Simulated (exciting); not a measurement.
The Se K edge of atom 1 in BeSe, space group F-43m, with 4 Be at 2.20 Å (tetrahedral, site symmetry -43m), was computed at 2 levels: exchange and screened direct term (singlet BSE) and independent particles. Common settings: exciting, all-electron LAPW+lo, LDA, 5×5×5 shifted k points, 14 conduction bands, |G+q| up to 3 bohr⁻¹, full RPA screening with nempty = 34, Lorentzian half width 1.17 eV.

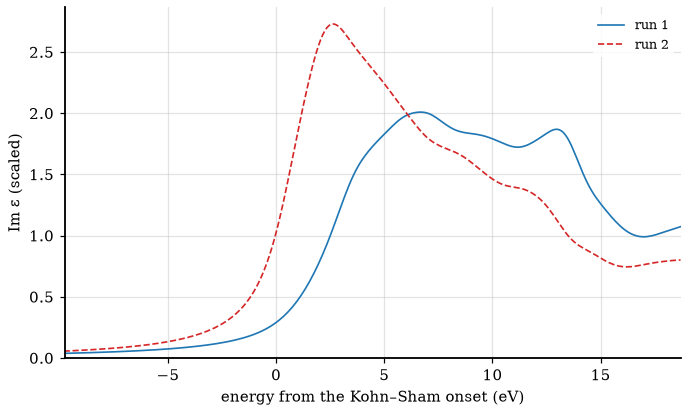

Energy from the Kohn–Sham onset, core level to the lowest empty state found on the meshes used; all runs on one relative scale.

The database entry behind the starting cell differs from later determinations by our own check (about 1.3 % short), so it need not match the best structure at ambient conditions.

Question: Which run is which, and why?

Run 1: independent particles; highest local maximum in the window at 6.7 eV. Run 2: exchange and screened direct term (singlet BSE); highest local maximum in the window at 2.7 eV. The attractive direct term pulls weight down: the curves pass 0.41 at 0.8 and -1.6 eV in the order of the runs. Fine structure above the first lines is partly noise of the 125-point mesh.

Measured cost of this study's runs, whether or not they are used above (exciting, LDA, LAPW, BeSe, 2 atoms, k-mesh 5×5×5), on shared hosts:

| run | empty bands | hardware | runs | wall time |
| --- | --- | --- | --- | --- |
| SCF | – | 2 MPI ranks of Intel Xeon Platinum 8375C at 2.90GHz (Ice Lake) | 2 | 12 s each |
| core-level BSE | 14 | 2 MPI ranks of Intel Xeon Platinum 8375C at 2.90GHz (Ice Lake) | 1 | 18 min |
| independent-particle core spectrum, from stored matrix elements | 14 | 2 threads of Intel Xeon Platinum 8375C at 2.90GHz (Ice Lake) | 1 | 1.5 s |

Each time is that of one step. Some steps read the files of earlier runs, which need not all be listed here.

[Hosts, paths, dates, database ids (printed as entryN), source tags and the programs' standing remarks are cut or masked in the printed files.]
